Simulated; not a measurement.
Run report: AlB2N3, single-point calculation

System: AlB2N3 (Cmc2₁, 12 atoms in the cell).
Method: DFT r2SCAN, scalar-relativistic, plane waves, PAW, no spin polarisation.

The structure derives from a Materials Project entry. It belongs to a series of runs on one base structure; here: band edges sought over the zone.

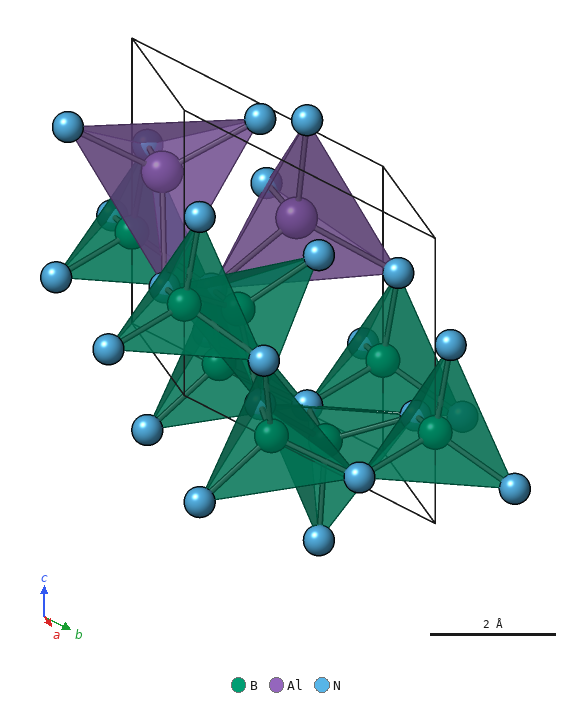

Figure 1. The structure (polyhedral view of the cell of the calculation, seen slightly off an axis; polyhedra are completed across the faces of the cell). An atom can appear more than once, as a periodic image.

## The input
```yaml
crystal:
  lattice:
    - [0.0, 0.0, -4.3873396409]
    - [-4.1141849227, -2.3753257726, 0.0]
    - [-0.011537426, 4.7706349532, 0.0]
  atoms:
    - { symbol: B, position: [0.4972197796, 0.319008584, 0.3191540949] }
    - { symbol: B, position: [0.4972197796, 0.6665211557, 1.0141792384] }
    - { symbol: Al, position: [0.5112764003, 1.0131794234, 0.6666666667] }
    - { symbol: Al, position: [0.0112764003, 0.6534872433, 0.6666666667] }
    - { symbol: B, position: [-0.0027802204, 1.0001455109, 0.3191540949] }
    - { symbol: B, position: [-0.0027802204, 0.3476580827, 1.0141792384] }
    - { symbol: "N", position: [0.1355959979, 0.2885321586, 0.2858281654] }
    - { symbol: "N", position: [0.1355959979, 0.6693706599, 1.0475051679] }
    - { symbol: "N", position: [0.0830920447, 1.0436247255, 0.6666666667] }
    - { symbol: "N", position: [0.5830920447, 0.6230419412, 0.6666666667] }
    - { symbol: "N", position: [0.6355959979, 0.9972960068, 0.2858281654] }
    - { symbol: "N", position: [0.6355959979, 0.3781345081, 1.0475051679] }
basis:
  ecutwfc: 500
kpoints:
  mp_grid: { grid: [6, 6, 6] }
  band_path: { path: [VBM, CBM], npoints: 2 }
hamiltonian:
  xc: r2scan
scf:
  occupations: { method: gaussian, width: 0.02 }
output:
  forces: true
  stress: true
  eigenvalues: true
checkpoint:
  read: start.run
  write: ck
  compress: false
  write_wavefunctions: false
  write_every: 100000
```

Machine: 2 threads of Oxide Virtual Turin-like (Zen 5), 32 GiB of memory available, shared host.

Launched with:
```bash
dft run input.yaml --threads 2 --pin off --max-ram 5120MiB --backend cpu --events-out ev --progress --plain --runs-dir out
```

## Output
```
Engine: dft, x86_64-unknown-linux-gnu
Pseudopotentials: kind: paw
Pseudopotential: B, paw, valence charge 3, recommended cutoff 500 eV (meta_gga), B.paw
Pseudopotential: Al, paw, valence charge 3, recommended cutoff 500 eV (meta_gga), Al.paw
Pseudopotential: N, paw, valence charge 5, recommended cutoff 500 eV (meta_gga), N.paw
Functional definition: r2SCAN
  parameter k0 = 0.174
  parameter k1 = 0.065
  parameter a1 = 4.9479
  exchange = r2scan_x(k0 = k0, k1 = k1, a1 = a1)
  correlation = r2scan_c
Crystal: 12 atoms, lattice volume = 86.232 Å³
Basis set: ecut = 500 eV, 2157 PW (Γ), exchange–correlation on 128×144×144 points (64 copies of the dense FFT grid, shifted against one another)
Bands: 36, of which v1, the nominal top of the filled ones, is band 24 counted from 1 (23 counted from 0)
Symmetry: 4 space group operations
Space group: Cmc21 (ITA 36), of the structure as read, at distance tolerance 4.4e-5 Å
k-points: 52 of 216 (time reversal used)
Non-local potential: B, projectors of the file, l = 0: 2, l = 1: 2, l = 2: 1
Non-local potential: Al, projectors of the file, l = 0: 2, l = 1: 2, l = 2: 1
Non-local potential: N, projectors of the file, l = 0: 2, l = 1: 2, l = 2: 1
PAW form: soft (Blöchl's): semilocal exchange-correlation on the pseudo side does not see the compensation charge
PAW frozen core: B, regenerated for the run's functional (the file was generated under x = pbe(κ = 0.804, μ = 0.2195149727645171), c = pbe(β = 0.06672455060314922))
PAW frozen core: Al, regenerated for the run's functional (the file was generated under x = pbe(κ = 0.804, μ = 0.2195149727645171), c = pbe(β = 0.06672455060314922))
PAW frozen core: N, regenerated for the run's functional (the file was generated under x = pbe(κ = 0.804, μ = 0.2195149727645171), c = pbe(β = 0.06672455060314922))
PAW one-centre angular grid: B, 302 points (default); XC on 160 Gauss nodes
PAW one-centre angular grid: Al, 302 points (default); XC on 160 Gauss nodes
PAW one-centre angular grid: N, 302 points (default); XC on 160 Gauss nodes
Initial density: read from a saved state, or passed on in memory by an earlier SCF of this step, an earlier step, the calling program or the single point that the run made first
Initial wavefunctions: pseudopotential atomic-orbital guess
Functional: x = r2scan, c = r2scan; τ floored in thin density (d = 2e-4 eV/Å³)
iter 1 solved again at ethr=4.41e-8 eV; its pass at ethr=3.10e-3 eV (dr2=2.12e-5 eV) is discarded
SCF iter   1: F=—  HF=-4030.881776 eV  |F-HF|=—  |Δ(HF+E_count)|=         —  Δρ=1.03e-6  dr2=4.24e-10  dr2_τ=1.03e-10  ethr=4.41e-8  ⟨swp⟩=3.9  Hψ=15182  notcnv=0
eigensolver tolerance schedule: the retry pair's looser diagonalisation over-reported the residual by 49940.24 of it (diagonalisation noise at 2.45 of the residual, at the tolerance the schedule requests for it); recorded, not acted on — ethr = c·dr2/N_el stays at c = 1.0e-1
preconditioner: auto → Resta (q_TF=auto, 2.474 Å⁻¹)  ε∞=3.7  [insulator: Δε(μ)=5.545 eV  Ē_g=16.864 eV  σ=0.020 eV  W_gap=1.00  n_scr=20 (ndim 8)  ℏωp=27.7 eV  f_vac=0.000  D(μ)=0.00/eV (n_scr^D=0)  ε∞_Penn≈3.7]
SCF iter   2: F=-4030.881776 eV  HF=-4030.881776 eV  |F-HF|=6.00e-11  |Δ(HF+E_count)|=   3.75e-8  Δρ=5.00e-7  dr2=7.83e-11  dr2_τ=3.33e-11  ethr=1.00e-12  ⟨swp⟩=7.4  Hψ=7551  notcnv=0
SCF 1 converged in 2 iterations: F = -4030.881776 eV  dr2 = 7.83e-11
  greatest PAW one-centre occupation: 0.795 electrons in one spin orbital (limit 2), on the N atom at site 7 (counted from 0), in its partial waves of l = 0
NSCF: frozen V_eff on 52 k-points
NSCF: frozen V_eff on 52 k-points
NSCF: frozen V_eff on 30 k-points
NSCF: frozen V_eff on 18 k-points
NSCF: frozen V_eff on 14 k-points
NSCF: frozen V_eff on 5 k-points
NSCF: frozen V_eff on 5 k-points
NSCF: frozen V_eff on 5 k-points
NSCF: frozen V_eff on 3 k-points
SCF converged after 2 iterations
Free energy (F): -4030.881776 eV
Harris-Foulkes:  -4030.881776 eV  (|F-HF|=6.00e-11)
Internal energy: -4030.881776 eV  (E = F + TS)
E sigma→0 (E₀):  -4030.881776 eV
Fermi energy:    12.558651 eV
--- Per-component energies (eV) ---
  E_band       = 117.028226
  E_kinetic    = 1062.722771
  E_local      = -1230.741972  (includes V_loc(G=0)·N_el)
  E_nonlocal   = 331.861755
  E_hartree    = 400.554101
  E_xc         = -566.833174
  E_vxc        = -749.345793  (∫ρ·V_xc dr)
  E_paw        = -2042.672178  (= ΣΔE_a)
  E_vpaw       = -139.481240  (= ΣTr[D̂ρ^β])
  E_aug_tail   = 0.000098  (compensation charges beyond the density's cutoff)
  E_vtau       = 40.904287  (kinetic-family band-sum trace: ∫τ·v_τ [+ j·A + Jᵃ·Aᵃ] dr)
  E_ewald      = -1985.401804
  E_core_change = -0.371372  (= ΣΔE_core)
  E_smearing   = -0.000000  (= −TS)
  E_closure    = -0.000000  (closes the sum)
  Σ components = -4030.881776   (vs F -4030.881776, Δ=0.00e0)
--- Forces (eV/Å), atoms counted from 1 ---
  atom   1  B     -0.00016626    -0.00024673     0.00078711
  atom   2  B     -0.00029681    -0.00002062     0.00078711
  atom   3  Al    -0.00050302    -0.00029042     0.00189032
  atom   4  Al     0.00050302     0.00029042     0.00189032
  atom   5  B      0.00029681     0.00002062     0.00078711
  atom   6  B      0.00016626     0.00024673     0.00078711
  atom   7  N      0.00165058     0.00083626    -0.00085038
  atom   8  N      0.00154951     0.00101132    -0.00085038
  atom   9  N     -0.00116316    -0.00067155    -0.00161800
  atom  10  N      0.00116316     0.00067155    -0.00161800
  atom  11  N     -0.00154951    -0.00101132    -0.00085038
  atom  12  N     -0.00165058    -0.00083626    -0.00085038
  max |Σ_I F_I| component: 2.92e-4 eV/Å
--- Stress (GPa, compression-positive) ---
       -0.025688      -0.011369       0.000000
       -0.011369      -0.012559      -0.000000
        0.000000      -0.000000       0.018398
  P = ⅓ Tr σ = -0.0066 GPa (-0.066 kbar)
--- Band table (eV; the first three rows and the last of 52) ---
  k-point 0: bands = ["-9.8366", "-6.1883", "-5.6560", "-5.6016", "-5.2403", "-5.1913", "0.2644", "1.4858", "1.9121", "1.9614", "2.1564", "4.4182", "4.7468", "5.2320", "5.3034", "5.3483", "5.5395", "6.2942", "6.3446", "8.0734", "8.1664", "9.6878", "9.7450", "9.7862", "15.3311", "15.8370", "17.2185", "18.1920", "18.7869", "19.5787", "20.2953", "21.0004", "21.7271", "21.9136", "22.2391", "22.3161"]
  k-point 1: bands = ["-9.6797", "-6.1844", "-6.1615", "-5.8098", "-5.1385", "-4.9914", "0.3266", "1.7702", "1.9614", "1.9909", "2.6321", "3.9157", "4.4403", "4.4605", "5.7212", "5.7979", "6.0791", "6.5735", "6.8869", "7.6352", "7.9492", "9.0680", "9.5527", "9.6533", "15.7117", "16.1650", "16.9899", "18.8109", "18.9882", "19.6597", "20.0980", "20.4982", "21.3707", "21.5045", "22.0998", "22.1325"]
  k-point 2: bands = ["-9.2495", "-7.0710", "-6.3637", "-5.7034", "-5.1769", "-4.8589", "0.5185", "1.5251", "2.2709", "3.0863", "3.1174", "3.7575", "3.7915", "4.1575", "6.0671", "6.2015", "6.4839", "6.6570", "6.7727", "7.5797", "7.8780", "8.2425", "9.2274", "9.2834", "16.4415", "16.7152", "17.2397", "18.2898", "19.1214", "19.5946", "19.6371", "20.2584", "20.9060", "21.3548", "21.3630", "21.7254"]
  k-point 51: bands = ["-7.5169", "-7.5169", "-6.7779", "-6.7779", "-5.5822", "-5.5822", "1.3767", "1.3767", "2.6149", "2.6149", "3.9080", "3.9080", "5.3408", "5.3408", "5.9440", "5.9440", "6.2941", "6.2941", "7.4279", "7.4279", "7.9635", "7.9635", "8.4205", "8.4205", "16.3753", "16.3753", "17.4472", "17.4472", "18.6889", "18.6889", "20.1530", "20.1530", "20.7675", "20.7675", "21.6341", "21.6341"]
```

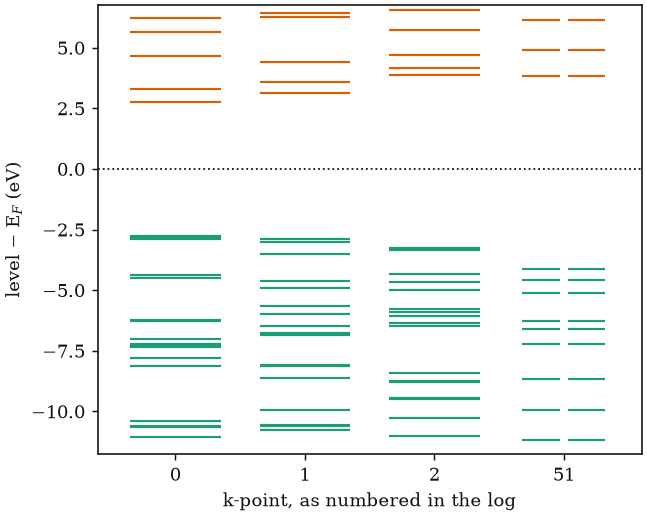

Figure 2. Kohn–Sham levels near the Fermi level (dotted) at the few k-points that the log prints; levels within 0.02 eV of each other stand side by side. Among these points the highest filled and lowest empty levels are 5.54 eV apart, which is the gap on the mesh.

## Results in brief

```csv
quantity,value
outcome,converged
space group (tolerance 0.01 Å),Cmc2₁ (36)
electrons treated,48
free energy,−4030.8818 eV
Fermi energy,12.559 eV
gap on the k-point mesh,5.54 eV
gap on the band path,5.54 eV
pressure,−0.01 GPa
largest force (length of the vector),0.002 eV/Å
wall time,22 s (CPU time 42 s)
peak memory,0.6 GiB
```
